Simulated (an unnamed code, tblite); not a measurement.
# Mn(SH)2 (MnH2S2): which spin state is lowest

Is the sextet the ground state of Mn(SH)2 (MnH2S2)? Other spin states are computed and compared level by level.

The runs use the unnamed code, Gaussian basis; as each input shows.

Plan: doublet, relaxed (GFN1-xTB, GFN2-xTB, PBE0-D4/def2-TZVP, PBE-D4/def2-TZVP, r2SCAN-D4/def2-TZVP, ωB97M-V/def2-TZVP, HF/def2-TZVP, BHLYP-D4/def2-TZVP, revPBE-D4/def2-TZVP, ωB97X-V/def2-TZVP, B97M-V/def2-TZVP, r2SCAN0-D4/def2-TZVP, LC-ωPBE/def2-TZVP, B2PLYP/def2-TZVP, LDA/def2-TZVP, r2SCANh-D4/def2-TZVP, PBE-QIDH/def2-TZVP, HSE06-D4/def2-TZVP, B3LYP-D4/def2-TZVP, BLYP-D4/def2-TZVP, CAM-B3LYP-D4/def2-TZVP, HF/STO-3G, MP2/def2-TZVP, RPA/def2-TZVP, MP2/def2-QZVPP); quartet, relaxed (GFN1-xTB, GFN2-xTB, PBE0-D4/def2-TZVP, PBE-D4/def2-TZVP, r2SCAN-D4/def2-TZVP, ωB97M-V/def2-TZVP, HF/def2-TZVP, BHLYP-D4/def2-TZVP, revPBE-D4/def2-TZVP, ωB97X-V/def2-TZVP, B97M-V/def2-TZVP, r2SCAN0-D4/def2-TZVP, LC-ωPBE/def2-TZVP, B2PLYP/def2-TZVP, LDA/def2-TZVP, r2SCANh-D4/def2-TZVP, PBE-QIDH/def2-TZVP, HSE06-D4/def2-TZVP, B3LYP-D4/def2-TZVP, BLYP-D4/def2-TZVP, CAM-B3LYP-D4/def2-TZVP, HF/STO-3G, MP2/def2-TZVP, RPA/def2-TZVP, MP2/def2-QZVPP); the sextet's energies come from earlier runs.

2 further runs of the same task are left out: 2 for a known fault of the program.

## 1. The geometry

The geometry is that of the sextet, from an earlier relaxation (PBE-D4/def2-TZVP).

5 atoms, charge 0, spin multiplicity 6.

Atoms are counted from 1 here; the program's logs count them from 0.

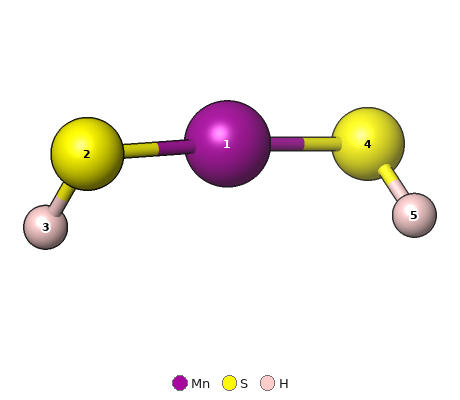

The geometry (manganese purple, sulfur yellow, hydrogen pink); atoms are numbered from 1 in the order of the file.

Formally the metal is d5. No spin-orbit coupling is included.

## 2. Relaxing the doublet

in.yaml reads:

```yaml
crystal:
  periodic: [false, false, false]
  atoms:
    - {symbol: Mn, position_ang: [0.212936, -0.383584, -0.013695]}
    - {symbol: S, position_ang: [0.196233, -0.402877, 2.239377]}
    - {symbol: H, position_ang: [0.564246, 0.900462, 2.341213]}
    - {symbol: S, position_ang: [0.164654, -0.246290, -2.262440]}
    - {symbol: H, position_ang: [-1.138070, 0.132300, -2.304455]}
basis:
  gaussian: {orbitals: def2-TZVP}
magnetization: {spin_polarized: true, initial_magnetization: 1}
hamiltonian: {xc: pbe, dispersion: d4}
scf: {lower_state_search: "off"}
output: {orbitals: {seedname: orbitals}}
relax: {f_tol: 0.02, max_steps: 100}
```

Run with:

```
dft run in.yaml --threads 2 --pin off --events-out ev --progress --plain --max-ram 4352MiB
```

Log, shortened:

```text
Functional definition: PBE
  name "PBE"
  cite "Perdew, Burke & Ernzerhof, Phys. Rev. Lett. 77, 3865 (1996) doi:10.1103/PhysRevLett.77.3865"
  parent pbe
[...]
1052 factors; their error is unknown
[...]
mean field -53008.83422845 eV, -1948.0387272173 hartree, gradient 3.3e-6 eV, S^2 2.681616; 0 other end points of the search recorded, 0 dependent functions left out
[...]
reference -53008.83427009 eV, -1948.0387287474 hartree; 30, 29 occupied and 101, 102 virtual orbitals, 1052 factors
relax step   1: F+E_penalty+E_count = -53008.94274921 eV  Δ(F+E_penalty+E_count) = +0.000e0 eV  max|allowed force component| = 4.052e-1 eV/Å  Δτ_max = 0.0000 Å  (123 SCF iters, accepted)
[...]
Total energy: -53008.98046146 eV, -1948.0441011810 hartree
Atom 0 at     0.415158    -0.739201    -0.028859 Å, force    -0.004238     0.007593     0.000335 eV/Å
Atom 1 at     0.358042    -0.359741     2.144877 Å, force     0.001792    -0.004116    -0.003495 eV/Å
Atom 2 at     0.173885     0.981253     2.026724 Å, force    -0.000942    -0.000122    -0.003564 eV/Å
Atom 3 at     0.042687    -0.370851    -2.173188 Å, force     0.002743    -0.003987     0.003109 eV/Å
Atom 4 at    -0.989773     0.488551    -1.969554 Å, force     0.000645     0.000633     0.003614 eV/Å
Dipole moment:    -0.028439     0.057743     0.001634 e Å
Checks for a lower state left out: stability, starts, cluster_reference, orbital_swaps, neighbouring_geometries, increment
```

Run time: 38 s. Hardware: 2 threads of Intel Xeon 6975P-C, shared host.

Step by step: (the energy doesn't fall at every step)

```csv
step,energy from step 1 (eV),largest force component (eV/Å)
1,0.0000,0.4052
2,-0.0152,0.1307
3,-0.0198,0.0472
4,-0.0258,0.0494
5,-0.0257,0.1377
6,-0.0262,0.0192
7,-0.0280,0.0566
8,-0.0294,0.0362
9,-0.0052,0.8104
10,-0.0324,0.1514
11,-0.0314,0.3260
12,-0.0349,0.0516
13,-0.0363,0.0489
14,-0.0369,0.1225
15,-0.0376,0.0258
16,-0.0377,0.0076
```

The force was under the threshold of 0.02 eV/Å already at step 6, but the program went on to step 16.

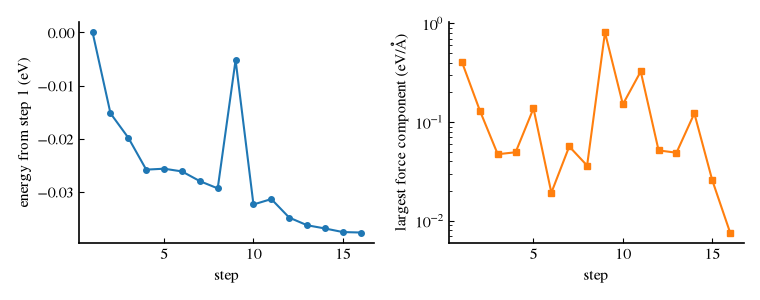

Energy and force, step by step.

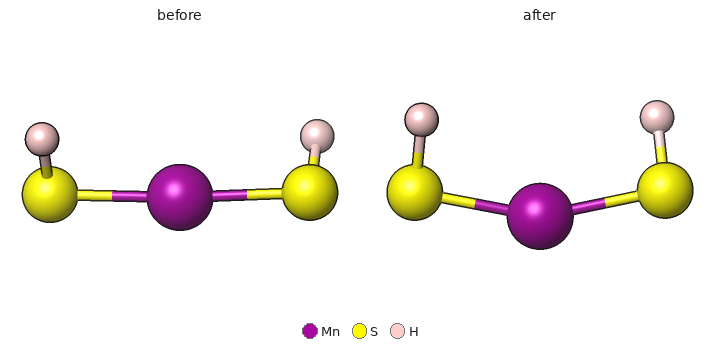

Before and after, at one scale.

Distances of close pairs at the start and the end, largest changes first:

```csv
bond,before (Å),after (Å),change (Å)
Mn1–S4,2.253,2.207,-0.046
Mn1–S2,2.253,2.207,-0.046
S4–H5,1.357,1.359,+0.001
S2–H3,1.358,1.359,+0.001
```

## 3. Doublet, first pass, PBE0-D4/def2-SVP

start.molden holds the orbitals of an earlier run on this state, given as this run's starting guess.

in.yaml reads:

```yaml
crystal:
  periodic: [false, false, false]
  atoms:
    - {symbol: Mn, position_ang: [0.415158, -0.739201, -0.028859]}
    - {symbol: S, position_ang: [0.358042, -0.359741, 2.144877]}
    - {symbol: H, position_ang: [0.173885, 0.981253, 2.026724]}
    - {symbol: S, position_ang: [0.042687, -0.370851, -2.173188]}
    - {symbol: H, position_ang: [-0.989773, 0.488551, -1.969554]}
basis:
  gaussian: {orbitals: def2-SVP, initial_orbitals: start.molden}
magnetization: {spin_polarized: true, initial_magnetization: 1}
hamiltonian: {xc: pbe0, dispersion: d4}
output: {orbitals: {seedname: orbitals}}
```

The command is unchanged.

Log, shortened:

```text
Functional definition: PBE0
  name "PBE0"
  cite "Adamo & Barone, J. Chem. Phys. 110, 6158 (1999) doi:10.1063/1.478522"
  cite "Perdew, Burke & Ernzerhof, Phys. Rev. Lett. 77, 3865 (1996) doi:10.1103/PhysRevLett.77.3865"
  parent pbe
[...]
777 factors; integrals over basis functions are off by at most 1.3e-3 eV
[...]
mean field -52998.72125152 eV, -1947.6670821697 hartree, gradient 5.6e-6 eV, S^2 2.703972; 11 other end points of the search recorded, 0 dependent functions left out
reference -52998.72129218 eV, -1947.6670836641 hartree; 30, 29 occupied and 47, 48 virtual orbitals, 777 factors
Total energy: -52998.81773334 eV, -1947.6706278112 hartree
```

Run time: 40 s. Hardware: 2 threads of Intel Xeon 6975P-C, shared host.

From the report: HOMO -6.81 eV, LUMO -2.87 eV (over both spins); ⟨S²⟩ 2.704 (pure: 0.75); the next solution that the search met lies 0.016 eV higher. Doubts: spin contamination.

## 4. Doublet, GFN1-xTB

Tight binding, by tblite at 300 K electronic temperature and without a spin-polarisation term:

```python
tblite.interface.Calculator('GFN1-xTB', numbers, positions, charge=0, uhf=1).singlepoint()
```

Energy -292.9747 eV.

## 5. Doublet, GFN2-xTB

Tight binding, by tblite at 300 K electronic temperature and without a spin-polarisation term:

```python
tblite.interface.Calculator('GFN2-xTB', numbers, positions, charge=0, uhf=1).singlepoint()
```

Energy -279.0273 eV.

## 6. Doublet, PBE0-D4/def2-TZVP

Edit in.yaml of step 3 so:

```diff
@@ -9,5 +9,6 @@
 basis:
-  gaussian: {orbitals: def2-SVP, initial_orbitals: start.molden}
+  gaussian: {orbitals: def2-TZVP, initial_orbitals: start.molden}
 magnetization: {spin_polarized: true, initial_magnetization: 1}
 hamiltonian: {xc: pbe0, dispersion: d4}
+scf: {omitted_lower_state_checks: [starts]}
 output: {orbitals: {seedname: orbitals}}
```

Same command.

Log, shortened:

```text
Functional definition: PBE0
  name "PBE0"
  cite "Adamo & Barone, J. Chem. Phys. 110, 6158 (1999) doi:10.1063/1.478522"
  cite "Perdew, Burke & Ernzerhof, Phys. Rev. Lett. 77, 3865 (1996) doi:10.1103/PhysRevLett.77.3865"
  parent pbe
[...]
1140 factors; their error is unknown
[...]
mean field -53010.73389541 eV, -1948.1085386904 hartree, gradient 7.2e-6 eV, S^2 2.695287; 0 other end points of the search recorded, 0 dependent functions left out
reference -53010.73392420 eV, -1948.1085397483 hartree; 30, 29 occupied and 101, 102 virtual orbitals, 1140 factors
Total energy: -53010.83036535 eV, -1948.1120838954 hartree
Checks for a lower state left out: starts
```

It took 12 s on 2 threads of Intel Xeon 6975P-C, shared host; peak memory 0.65 GiB.

Report: HOMO -7.03 eV, LUMO -3.08 eV (over both spins); ⟨S²⟩ 2.695 (pure: 0.75). Doubts: spin contamination.

## 7. Doublet, PBE-D4/def2-TZVP

Edit in.yaml of step 6 so:

```diff
@@ -11,3 +11,3 @@
 magnetization: {spin_polarized: true, initial_magnetization: 1}
-hamiltonian: {xc: pbe0, dispersion: d4}
+hamiltonian: {xc: pbe, dispersion: d4}
 scf: {omitted_lower_state_checks: [starts]}
```

Launched as before.

Log, shortened:

```text
Functional definition: PBE
  name "PBE"
  cite "Perdew, Burke & Ernzerhof, Phys. Rev. Lett. 77, 3865 (1996) doi:10.1103/PhysRevLett.77.3865"
  parent pbe
[...]
1052 factors; their error is unknown
[...]
mean field -53008.86811978 eV, -1948.0399727006 hartree, gradient 2.3e-6 eV, S^2 2.617015; 0 other end points of the search recorded, 0 dependent functions left out
reference -53008.86816068 eV, -1948.0399742038 hartree; 30, 29 occupied and 101, 102 virtual orbitals, 1052 factors
Total energy: -53008.98046128 eV, -1948.0441011745 hartree
Checks for a lower state left out: starts
```

Wall time 11 s (2 threads of Intel Xeon 6975P-C, shared host).

HOMO -5.12 eV, LUMO -4.57 eV (over both spins); ⟨S²⟩ 2.617 (pure: 0.75). Doubts: spin contamination.

## 8. Doublet, r2SCAN-D4/def2-TZVP

Edit in.yaml of step 7 so:

```diff
@@ -11,3 +11,3 @@
 magnetization: {spin_polarized: true, initial_magnetization: 1}
-hamiltonian: {xc: pbe, dispersion: d4}
+hamiltonian: {xc: r2scan, dispersion: d4}
 scf: {omitted_lower_state_checks: [starts]}
```

Same command.

Log, shortened:

```text
Functional definition: r2SCAN
  name "r2SCAN"
  cite "Furness, Kaplan, Ning, Perdew & Sun, J. Phys. Chem. Lett. 11, 8208 (2020) doi:10.1021/acs.jpclett.0c02405"
  cite "Furness, Kaplan, Ning, Perdew & Sun, J. Phys. Chem. Lett. 11, 9248 (2020) doi:10.1021/acs.jpclett.0c03077"
  parent r2scan
[...]
1052 factors; their error is unknown
[...]
mean field -53022.56820146 eV, -1948.5434414161 hartree, gradient 8.2e-6 eV, S^2 2.676977; 0 other end points of the search recorded, 0 dependent functions left out
reference -53022.56821609 eV, -1948.5434419537 hartree; 30, 29 occupied and 101, 102 virtual orbitals, 1052 factors
Total energy: -53022.59368342 eV, -1948.5443778610 hartree
Checks for a lower state left out: starts
```

It took 15 s on 2 threads of Intel Xeon 6975P-C, shared host.

HOMO -5.83 eV, LUMO -4.12 eV (over both spins); ⟨S²⟩ 2.677 (pure: 0.75). Doubts: spin contamination.

## 9. Doublet, ωB97M-V/def2-TZVP

Edit in.yaml of step 8 so:

```diff
@@ -11,3 +11,3 @@
 magnetization: {spin_polarized: true, initial_magnetization: 1}
-hamiltonian: {xc: r2scan, dispersion: d4}
+hamiltonian: {xc: {name: wB97M-V}}
 scf: {omitted_lower_state_checks: [starts]}
```

Launched as before.

Log, shortened:

```text
Functional definition: wB97M-V
  name "wB97M-V"
  cite "Mardirossian & Head-Gordon, J. Chem. Phys. 144, 214110 (2016) doi:10.1063/1.4952647"
  cite "Becke, J. Chem. Phys. 107, 8554 (1997) doi:10.1063/1.475007"
  cite "Vydrov & Van Voorhis, J. Chem. Phys. 133, 244103 (2010) doi:10.1063/1.3521275"
  # Of w^i u^j: cxij and so on, Table III.
[...]
  gx(w, u) = 1 - cx + cx01*u + cx10*w
[...]
1088 factors; their error is unknown
207 factors; integrals over basis functions are off by at most 3.3e-5 eV
[...]
mean field -53020.64183871 eV, -1948.4726488909 hartree, gradient 7.5e-6 eV, S^2 2.633356; 0 other end points of the search recorded, 0 dependent functions left out
reference -53020.64188476 eV, -1948.4726505832 hartree; 30, 29 occupied and 101, 102 virtual orbitals, 1088 factors
Total energy: -53020.64188476 eV, -1948.4726505832 hartree
Checks for a lower state left out: starts
```

It took 2 min on 2 threads of Intel Xeon 6975P-C, shared host; peak memory 0.9 GiB.

HOMO -9.47 eV, LUMO -1.26 eV (over both spins); ⟨S²⟩ 2.633 (pure: 0.75). Doubts: spin contamination.

## 10. Doublet, HF/def2-TZVP

Edit in.yaml of step 9 so:

```diff
@@ -11,3 +11,3 @@
 magnetization: {spin_polarized: true, initial_magnetization: 1}
-hamiltonian: {xc: {name: wB97M-V}}
+hamiltonian: {xc: hf}
 scf: {omitted_lower_state_checks: [starts]}
```

Same command.

Log, shortened:

```text
Functional definition: HF
  name "HF"
  cite "Fock, Z. Phys. 61, 126 (1930) doi:10.1007/BF01340294"
  parent pbe
[...]
958 factors; integrals over basis functions are off by at most 1.2e-3 eV
[...]
mean field -52954.08268768 eV, -1946.0266452057 hartree, gradient 9.6e-6 eV, S^2 2.749204; 0 other end points of the search recorded, 0 dependent functions left out
reference -52954.08268768 eV, -1946.0266452057 hartree; 30, 29 occupied and 101, 102 virtual orbitals, 958 factors
Total energy: -52954.08268768 eV, -1946.0266452057 hartree
Checks for a lower state left out: starts
```

Wall time 6 s (2 threads of Intel Xeon 6975P-C, shared host).

HOMO -9.85 eV, LUMO 0.52 eV (over both spins); ⟨S²⟩ 2.749 (pure: 0.75). Doubts: spin contamination.

## 11. Doublet, BHLYP-D4/def2-TZVP

Edit in.yaml of step 10 so:

```diff
@@ -11,3 +11,3 @@
 magnetization: {spin_polarized: true, initial_magnetization: 1}
-hamiltonian: {xc: hf}
+hamiltonian: {xc: {name: BHLYP}, dispersion: d4}
 scf: {omitted_lower_state_checks: [starts]}
```

The command is unchanged.

Log, shortened:

```text
Functional definition: BHLYP
  name "BHLYP"
  cite "Becke, J. Chem. Phys. 98, 1372 (1993) doi:10.1063/1.464304"
  cite "Becke, Phys. Rev. A 38, 3098 (1988) doi:10.1103/PhysRevA.38.3098"
  cite "Lee, Yang & Parr, Phys. Rev. B 37, 785 (1988) doi:10.1103/PhysRevB.37.785"
[...]
958 factors; integrals over basis functions are off by at most 1.2e-3 eV
[...]
mean field -53023.10734972 eV, -1948.5632547492 hartree, gradient 6.7e-6 eV, S^2 2.711734; 0 other end points of the search recorded, 0 dependent functions left out
reference -53023.10750535 eV, -1948.5632604684 hartree; 30, 29 occupied and 101, 102 virtual orbitals, 958 factors
Total energy: -53023.28144980 eV, -1948.5696528092 hartree
Checks for a lower state left out: starts
```

It took 16 s on 2 threads of Intel Xeon 6975P-C, shared host.

HOMO -8.24 eV, LUMO -2.00 eV (over both spins); ⟨S²⟩ 2.712 (pure: 0.75). Doubts: spin contamination.

## 12. Doublet, revPBE-D4/def2-TZVP

Edit in.yaml of step 11 so:

```diff
@@ -11,3 +11,3 @@
 magnetization: {spin_polarized: true, initial_magnetization: 1}
-hamiltonian: {xc: {name: BHLYP}, dispersion: d4}
+hamiltonian: {xc: {name: revPBE}, dispersion: d4}
 scf: {omitted_lower_state_checks: [starts]}
```

Launched as before.

Log, shortened:

```text
Functional definition: revPBE
  name "revPBE"
  cite "Zhang & Yang, Phys. Rev. Lett. 80, 890 (1998) doi:10.1103/PhysRevLett.80.890"
  cite "Perdew, Burke & Ernzerhof, Phys. Rev. Lett. 77, 3865 (1996) doi:10.1103/PhysRevLett.77.3865"
[...]
1052 factors; their error is unknown
[...]
mean field -53017.96375458 eV, -1948.3742311142 hartree, gradient 3.6e-6 eV, S^2 2.634083; 0 other end points of the search recorded, 0 dependent functions left out
reference -53017.96380570 eV, -1948.3742329928 hartree; 30, 29 occupied and 101, 102 virtual orbitals, 1052 factors
Total energy: -53018.23468460 eV, -1948.3841876087 hartree
Checks for a lower state left out: starts
```

Wall time 11 s (2 threads of Intel Xeon 6975P-C, shared host).

From the report: HOMO -5.06 eV, LUMO -4.47 eV (over both spins); ⟨S²⟩ 2.634 (pure: 0.75). Doubts: spin contamination.

## 13. Doublet, ωB97X-V/def2-TZVP

Edit in.yaml of step 12 so:

```diff
@@ -11,3 +11,3 @@
 magnetization: {spin_polarized: true, initial_magnetization: 1}
-hamiltonian: {xc: {name: revPBE}, dispersion: d4}
+hamiltonian: {xc: {name: wB97X-V}}
 scf: {omitted_lower_state_checks: [starts]}
```

Launched as before.

Log, shortened:

```text
Functional definition: wB97X-V
  name "wB97X-V"
  cite "Mardirossian & Head-Gordon, Phys. Chem. Chem. Phys. 16, 9904 (2014) doi:10.1039/C3CP54374A"
  cite "Becke, J. Chem. Phys. 107, 8554 (1997) doi:10.1063/1.475007"
  cite "Vydrov & Van Voorhis, J. Chem. Phys. 133, 244103 (2010) doi:10.1063/1.3521275"
[...]
      + integral(e_c_pw_opposite_spin*poly(b97_u_opposite, cos0, cos1)) + vv10(b, c)
[...]
1102 factors; their error is unknown
207 factors; integrals over basis functions are off by at most 3.3e-5 eV
[...]
mean field -53016.74649636 eV, -1948.3294976998 hartree, gradient 8.9e-6 eV, S^2 2.666846; 0 other end points of the search recorded, 0 dependent functions left out
reference -53016.74649530 eV, -1948.3294976608 hartree; 30, 29 occupied and 101, 102 virtual orbitals, 1102 factors
Total energy: -53016.74649530 eV, -1948.3294976608 hartree
Checks for a lower state left out: starts
```

It took 39 s on 2 threads of Intel Xeon 6975P-C, shared host; peak memory 0.81 GiB.

Report: HOMO -9.52 eV, LUMO -1.13 eV (over both spins); ⟨S²⟩ 2.667 (pure: 0.75). Doubts: spin contamination.

## 14. Doublet, B97M-V/def2-TZVP

Edit in.yaml of step 13 so:

```diff
@@ -11,3 +11,3 @@
 magnetization: {spin_polarized: true, initial_magnetization: 1}
-hamiltonian: {xc: {name: wB97X-V}}
+hamiltonian: {xc: {name: B97M-V}}
 scf: {omitted_lower_state_checks: [starts]}
```

The command is unchanged.

Log, shortened:

```text
Functional definition: B97M-V
  name "B97M-V"
  cite "Mardirossian & Head-Gordon, J. Chem. Phys. 142, 074111 (2015) doi:10.1063/1.4907719"
  cite "Becke, J. Chem. Phys. 107, 8554 (1997) doi:10.1063/1.475007"
  cite "Vydrov & Van Voorhis, J. Chem. Phys. 133, 244103 (2010) doi:10.1063/1.3521275"
  # Of w^i u^j: cxij and so on, Table III.
[...]
  gx(w, u) = cx00 + cx01*u + cx02*u^2 + (cx10 + cx11*u)*w
[...]
      + integral(e_c_pw_mod_opposite_spin*gos(b97_w_opposite, b97_u_opposite)) + vv10(b, c)
[...]
1052 factors; their error is unknown
[...]
mean field -53011.55036122 eV, -1948.1385432555 hartree, gradient 7.5e-6 eV, S^2 2.645916; 0 other end points of the search recorded, 0 dependent functions left out
reference -53011.55042112 eV, -1948.1385454569 hartree; 30, 29 occupied and 101, 102 virtual orbitals, 1052 factors
Total energy: -53011.55042112 eV, -1948.1385454569 hartree
Checks for a lower state left out: starts
```

Run time: 41 s. Hardware: 2 threads of Intel Xeon 6975P-C, shared host.

Report: HOMO -5.89 eV, LUMO -4.25 eV (over both spins); ⟨S²⟩ 2.646 (pure: 0.75). Doubts: spin contamination.

## 15. Doublet, r2SCAN0-D4/def2-TZVP

Edit in.yaml of step 14 so:

```diff
@@ -11,3 +11,3 @@
 magnetization: {spin_polarized: true, initial_magnetization: 1}
-hamiltonian: {xc: {name: B97M-V}}
+hamiltonian: {xc: {name: r2SCAN0}, dispersion: d4}
 scf: {omitted_lower_state_checks: [starts]}
```

Same command.

Log, shortened:

```text
Functional definition: r2SCAN0
  name "r2SCAN0"
  cite "Bursch, Neugebauer, Ehlert & Grimme, J. Chem. Phys. 156, 134105 (2022) doi:10.1063/5.0086040"
  cite "Furness, Kaplan, Ning, Perdew & Sun, J. Phys. Chem. Lett. 11, 8208 (2020) doi:10.1021/acs.jpclett.0c02405"
  cite "Furness, Kaplan, Ning, Perdew & Sun, J. Phys. Chem. Lett. 11, 9248 (2020) doi:10.1021/acs.jpclett.0c03077"
  parent r2scan
[...]
1140 factors; their error is unknown
[...]
mean field -53021.28671049 eV, -1948.4963474917 hartree, gradient 9.8e-6 eV, S^2 2.716607; 0 other end points of the search recorded, 0 dependent functions left out
reference -53021.28672135 eV, -1948.4963478906 hartree; 30, 29 occupied and 101, 102 virtual orbitals, 1140 factors
Total energy: -53021.31864379 eV, -1948.4975210187 hartree
Checks for a lower state left out: starts
```

Wall time 22 s (2 threads of Intel Xeon 6975P-C, shared host); peak memory 0.71 GiB.

HOMO -7.30 eV, LUMO -2.86 eV (over both spins); ⟨S²⟩ 2.717 (pure: 0.75). Doubts: spin contamination.

## 16. Doublet, LC-ωPBE/def2-TZVP

Edit in.yaml of step 15 so:

```diff
@@ -11,3 +11,3 @@
 magnetization: {spin_polarized: true, initial_magnetization: 1}
-hamiltonian: {xc: {name: r2SCAN0}, dispersion: d4}
+hamiltonian: {xc: {name: LC-wPBE}}
 scf: {omitted_lower_state_checks: [starts]}
```

Same command.

Log, shortened:

```text
Functional definition: LC-wPBE
  name "LC-wPBE"
  cite "Vydrov & Scuseria, J. Chem. Phys. 125, 234109 (2006) doi:10.1063/1.2409292"
  cite "Heyd & Scuseria, J. Chem. Phys. 120, 7274 (2004) doi:10.1063/1.1668634"
  cite "Ernzerhof & Perdew, J. Chem. Phys. 109, 3313 (1998) doi:10.1063/1.476928"
  cite "Perdew, Burke & Ernzerhof, Phys. Rev. Lett. 77, 3865 (1996) doi:10.1103/PhysRevLett.77.3865"
  parent pbe
[...]
1052 factors; their error is unknown
288 factors; integrals over basis functions are off by at most 9.2e-5 eV
[...]
mean field -53012.80589747 eV, -1948.1846833617 hartree, gradient 7.8e-6 eV, S^2 2.707339; 0 other end points of the search recorded, 0 dependent functions left out
reference -53012.80589748 eV, -1948.1846833619 hartree; 30, 29 occupied and 101, 102 virtual orbitals, 1052 factors
Total energy: -53012.80589748 eV, -1948.1846833619 hartree
Checks for a lower state left out: starts
```

Run time: 11 s. Hardware: 2 threads of Intel Xeon 6975P-C, shared host.

From the report: HOMO -9.70 eV, LUMO -0.86 eV (over both spins); ⟨S²⟩ 2.707 (pure: 0.75). Doubts: spin contamination.

## 17. Doublet, B2PLYP/def2-TZVP

Edit in.yaml of step 16 so:

```diff
@@ -11,4 +11,3 @@
 magnetization: {spin_polarized: true, initial_magnetization: 1}
-hamiltonian: {xc: {name: LC-wPBE}}
+hamiltonian: {xc: {name: B2PLYP}}
 scf: {omitted_lower_state_checks: [starts]}
-output: {orbitals: {seedname: orbitals}}
```

The command is unchanged.

Log, shortened:

```text
Functional definition: B2PLYP
  name "B2PLYP"
  cite "Grimme, J. Chem. Phys. 124, 034108 (2006) doi:10.1063/1.2148954"
  cite "Becke, Phys. Rev. A 38, 3098 (1988) doi:10.1103/PhysRevA.38.3098"
  cite "Lee, Yang & Parr, Phys. Rev. B 37, 785 (1988) doi:10.1103/PhysRevB.37.785"
[...]
958 factors; integrals over basis functions are off by at most 1.2e-3 eV
[...]
mean field -53004.66809757 eV, -1947.8856247311 hartree, gradient 4.5e-9 eV, S^2 2.719209; 0 other end points of the search recorded, 0 dependent functions left out
15 core orbitals not correlated: weight in the atoms' cores, before any rotation towards them, 1.000 or more for the frozen orbitals, at most 0.000 for the correlated occupied ones
reference -53004.66824338 eV, -1947.8856300896 hartree; 15, 14 occupied and 101, 102 virtual orbitals, 958 factors
second order -24.70094878 eV of doubles, -0.00000000 eV of singles
Total energy: -53011.33749955 eV, -1948.1307207333 hartree
Checks for a lower state left out: starts
```

Run time: 27 s. Hardware: 2 threads of Intel Xeon 6975P-C, shared host.

From the report: ⟨S²⟩ 2.719 (pure: 0.75). Doubts: spin contamination.

[end of part 1 of 4]
